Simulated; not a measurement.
# Bi2Te3 (Tellurobismuthite): G0W0 against the exchange fraction of its start, part 2 of 2

Wanted: the sensitivity of G0W0 for Bi2Te3 (Tellurobismuthite) to the exact-exchange fraction.

G0W0 on a series of starts, plane waves, PAW. Known limits of the many-body steps: not at the basis limit; model gap, bands may invert with spin-orbit coupling; mesh may overstate the screening; no spin-orbit coupling.

So far. Step 5 (Start PBE with 30 % screened exact exchange): Against the run with 4×4×4 mesh, 706 empty bands, screening to 150 eV, PAW set soft_1 files on PBE with 20 % screened exact exchange, the gap moves by +0.06 eV, while the start moved by +0.16 eV.

## (6) Start PBE with 60 % screened exact exchange

This step: G0W0 on PBE, screened, (fraction 0.6, omega 0.2078 1/A), plane waves, PAW; PAW set soft_1.

Input file input.yaml:

```yaml
crystal:
  lattice:
    - [2.193, 1.2661291403, 10.1656666667]
    - [-2.193, 1.2661291403, 10.1656666667]
    - [0.0, -2.5322582807, 10.1656666667]
  atoms:
    - { symbol: Bi, position: [0.4, 0.4, 0.4] }
    - { symbol: Bi, position: [0.6, 0.6, 0.6] }
    - { symbol: Te, position: [0.0, 0.0, 0.0] }
    - { symbol: Te, position: [0.2095, 0.2095, 0.2095] }
    - { symbol: Te, position: [0.7905, 0.7905, 0.7905] }
kpoints:
  mp_grid: { grid: [4, 4, 4] }
hamiltonian:
  xc:
    exchange: pbe
    correlation: pbe
    exx: { coeff: 0.6, omega: 0.2078 }
  pseudopotentials: { kind: paw, paw: { folder: soft_1 } }
scf:
  occupations: { method: fixed }
gw:
  n_empty_bands: 706
  ecut_chi: 150.0
  qp_bands: [v2, c2]
  qp_kpoints: band_edges
  screening: { model: contour_deformation }
```

Command:

```bash
dft run input.yaml --threads 3 --pin off --max-ram 92160MiB --backend cuda --events-out ev --progress --plain --runs-dir out --devices 1 --max-vram 13GiB
```

Numbers of over 12 decimals in the logs are rounded to 6 here.

The log of the run:

```text
GPUs: using 1 of 1 available (devices: 1).
[...]
GPU FFT provider: cuFFT
GPU libraries: cuBLAS 13.8.2, cuFFT 12.4.0, cuSOLVER 12.3.4
Crystal: 5 atoms, lattice volume = 169.357 Å³
Basis set: ecut = 420 eV, 3345 PW (Γ)
Bands: 47, of which v1, the nominal top of the filled ones, is band 39 counted from 1 (38 counted from 0)
Symmetry: 12 space group operations
[...]
k-points: 13 of 64
[...]
1    40     10.6562    -9.4256    -3.2641   -12.3941  0.8044    10.3616    10.3606  root
     1    41     11.1011    -9.5903    -3.3036   -12.6138  0.7961    10.8219    10.8210  root
[...]
12    38      7.0646   -15.1448     0.4085   -14.8971  0.7951     7.2248     7.2253  root
    12    39      8.2761   -15.0966     0.3740   -14.8691  0.7958     8.4224     8.4227  root
    12    40     10.4305    -9.2272    -3.3671   -12.3095  0.8030    10.1467    10.1458  root
    12    41     10.6690    -9.6533    -3.2254   -12.6474  0.7978    10.4384    10.4378  root
[key lines of the parts left out:]
Free energy (F): -45789.109500 eV
Fermi energy:    8.675548 eV
```

Wall time 3.4 min (1 × NVIDIA H100 80GB HBM3 (shared by 6 runs) with 3 threads of AMD EPYC 7R13 (Zen 3), shared host); peak memory 3.4 GiB; 4.7 min of CPU time.

Numbers from this step:

| Item | Value |
| --- | --- |
| bands summed | 745 |
| RPA ε∞ on this mesh (eigenvalues) | 15.02, 17.87, 17.87 |
| plane waves in the screening matrix | 729 |
| G0W0 gap on the mesh | 0.8527 eV |
| k of the valence top | 0, 0, 0 |
| k of the conduction bottom | 0, 0, 0 |
| starting gap on the mesh | 1.286 eV |
| least direct G0W0 gap on the computed points | 0.8527 eV |

Against the run with 4×4×4 mesh, 706 empty bands, screening to 150 eV, PAW set soft_1 files on PBE with 30 % screened exact exchange, the gap moves by +0.19 eV, while the start moved by +0.56 eV.

## (7) Start PBE with 75 % screened exact exchange

This step: G0W0 on PBE, screened, (fraction 0.75, omega 0.2078 1/A), plane waves, PAW; PAW set soft_1.

Edit input.yaml of step 6 so:

```diff
@@ -17,3 +17,3 @@
     correlation: pbe
-    exx: { coeff: 0.6, omega: 0.2078 }
+    exx: { coeff: 0.75, omega: 0.2078 }
   pseudopotentials: { kind: paw, paw: { folder: soft_1 } }
```

The log of the run:

```text
GPUs: using 1 of 1 available (devices: 1).
[...]
GPU FFT provider: cuFFT
GPU libraries: cuBLAS 13.8.2, cuFFT 12.4.0, cuSOLVER 12.3.4
Crystal: 5 atoms, lattice volume = 169.357 Å³
Basis set: ecut = 420 eV, 3345 PW (Γ)
Bands: 47, of which v1, the nominal top of the filled ones, is band 39 counted from 1 (38 counted from 0)
Symmetry: 12 space group operations
[...]
k-points: 13 of 64
[...]
1    40     10.7711    -9.2595    -3.2677   -12.1714  0.8143    10.4166    10.4154  root
     1    41     11.2053    -9.4585    -3.2801   -12.4086  0.8068    10.8766    10.8754  root
[...]
12    38      6.8878   -15.1910     0.3806   -15.1100  0.8036     7.1863     7.1874  root
    12    39      8.0937   -15.1959     0.4014   -15.1035  0.8060     8.4018     8.4027  root
    12    40     10.5413    -9.0154    -3.3810   -12.0459  0.8136    10.1921    10.1909  root
    12    41     10.7493    -9.5091    -3.2088   -12.4509  0.8086    10.4831    10.4823  root
[key lines of the parts left out:]
Free energy (F): -45801.676432 eV
Fermi energy:    8.485474 eV
```

Wall time 5 min (1 × NVIDIA H100 80GB HBM3 (shared by 6 runs) with 3 threads); peak memory 3.4 GiB.

This step gave:

| Quantity | Value |
| --- | --- |
| bands summed | 745 |
| RPA ε∞ on this mesh (eigenvalues) | 12.63, 14.90, 14.90 |
| plane waves in the screening matrix | 729 |
| G0W0 gap on the mesh | 0.9599 eV |
| k of the valence top | 0, 0, 0 |
| k of the conduction bottom | 0, 0, 0 |
| starting gap on the mesh | 1.610 eV |
| least direct G0W0 gap on the computed points | 0.9599 eV |

Against the run with 4×4×4 mesh, 706 empty bands, screening to 150 eV, PAW set soft_1 files on PBE with 60 % screened exact exchange, the gap moves by +0.11 eV, while the start moved by +0.32 eV.

## (8) The series

All with 4×4×4 mesh, 706 empty bands, screening to 150 eV, PAW set soft_1 files. The hybrids mix exact exchange into PBE, at short range alone; the row at zero is PBE. Times are wall times on 1 × NVIDIA H100 80GB HBM3 (shared by 6 runs) with 3 threads of AMD EPYC 7R13 (Zen 3), shared host, good to a factor of about two.

```csv
exact-exchange fraction,starting gap (eV),G0W0 gap (eV),shift (eV),mean RPA ε∞,time
0,0.30,0.50,+0.20,49.40,79 s
0.1,0.42,0.55,+0.13,38.16,3 min
0.2,0.57,0.60,+0.04,31.11,3.8 min
0.3,0.72,0.66,−0.06,26.08,3 min
0.6,1.29,0.85,−0.43,16.92,3.4 min
0.75,1.61,0.96,−0.65,14.14,5 min
```

The parts of the quasiparticle energy at the two band edges (eV; QP = start + Σx + Σc − Vxc):

```csv
run,edge,start,Σx,Σc,Vxc,Z,QP
PBE,valence top,9.32,-14.61,-0.08,-14.34,0.75,8.96
PBE,conduction bottom,9.62,-10.04,-2.96,-12.84,0.77,9.46
PBE with 75 % screened exact exchange,valence top,8.49,-15.01,0.24,-15.05,0.81,8.76
PBE with 75 % screened exact exchange,conduction bottom,10.10,-9.02,-3.32,-11.96,0.82,9.72
```

For a hybrid start, Vxc holds its share of exact exchange.

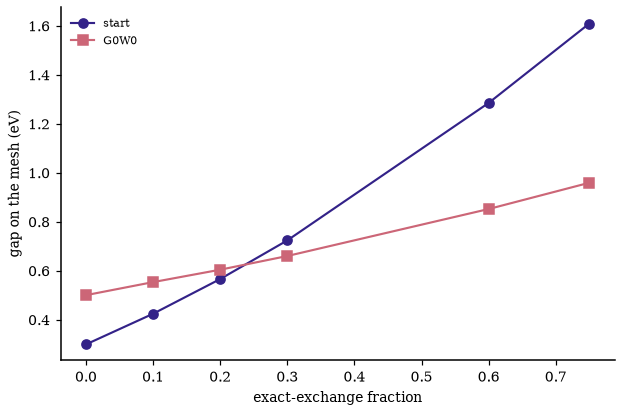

Starting and G0W0 gaps against the exact-exchange fraction.

## (9) Results

* PBE: start 0.30 eV, G0W0 0.50 eV
* PBE with 10 % screened exact exchange: start 0.42 eV, G0W0 0.55 eV
* PBE with 20 % screened exact exchange: start 0.57 eV, G0W0 0.60 eV
* PBE with 30 % screened exact exchange: start 0.72 eV, G0W0 0.66 eV
* PBE with 60 % screened exact exchange: start 1.29 eV, G0W0 0.85 eV
* PBE with 75 % screened exact exchange: start 1.61 eV, G0W0 0.96 eV
* known limits: not at the basis limit; model gap, bands may invert with spin-orbit coupling; mesh may overstate the screening; no spin-orbit coupling

In words: From 0 to 0.75 the starting gap changes by +1.31 eV and the G0W0 gap by +0.46 eV, while the mean ε∞ goes from 49.40 to 14.14. The correction changes sign near 0.24, where start and G0W0 agree at about 0.63 eV. Against experiment, by G0W0@PBE: the gap of 0.50 eV lies +0.33 eV from the measured 170 meV (kind not stated, quoted 2014); the direct gap of 0.50 eV lies +0.33 eV from the measured 175 ± 10 meV (direct, quoted 2023); the gap of 0.50 eV lies +0.36 eV from the measured 0.14 eV (indirect, 300 K, 2024); the gap of 0.50 eV lies +0.37 eV from the measured 130 meV (kind not stated, quoted 2014); the gap of 0.50 eV lies +0.36 eV from the measured 145 meV (indirect, 300 K, on BaF2 (111), 2014). An exciton line or allowed optical edge lies below the quasiparticle gap by the binding energy; a forbidden edge can push the onset above it. The fundamental gap at the top of the series is 0.96 eV. These are gaps on a coarse mesh. The calculation has static nuclei and no excitons; a measured gap holds zero-point and thermal motion, which mostly lowers it. With atoms this heavy the missing spin-orbit coupling can matter too. Bands and cutoff are finite, so the gap is not at the basis limit. The miss can reach some tenths of an eV and take either sign; the mesh is an error of its own. Where an edge is built on 6p states of lead, bismuth or thallium, scalar-relativistic gaps usually stand too wide, by a few tenths to over one eV. With atoms this heavy and so narrow a gap, spin-orbit coupling can invert the bands. These scalar-relativistic gaps are then model values, not to be set against experiment, and a spin-orbit change taken from DFT can't simply be added. For the PBE, PBE with 10 % screened exact exchange, PBE with 20 % screened exact exchange and PBE with 30 % screened exact exchange start: The RPA ε∞ on this mesh reaches over 25; with a narrow direct gap a coarse mesh can overstate it, and the correction is then too small.

[Paths, hosts, dates, memory and timing lines, banners, echoed tables and standing remarks are left out of the program output.]

[Logs are printed without paths, hosts, clocks, repeated set-up lines and the standing remarks that a program may print on its own settings, such as how far it seeks lower states.]

[Runs of the session that timed out or met a known fault of the program may be left out.]

[Cells called generated may have been cut or substituted from an entry of the Crystallography Open Database or the Materials Project.]

[Hosts, paths, dates, database ids (printed as entryN), source tags and the programs' standing remarks are cut or masked in the printed files.]
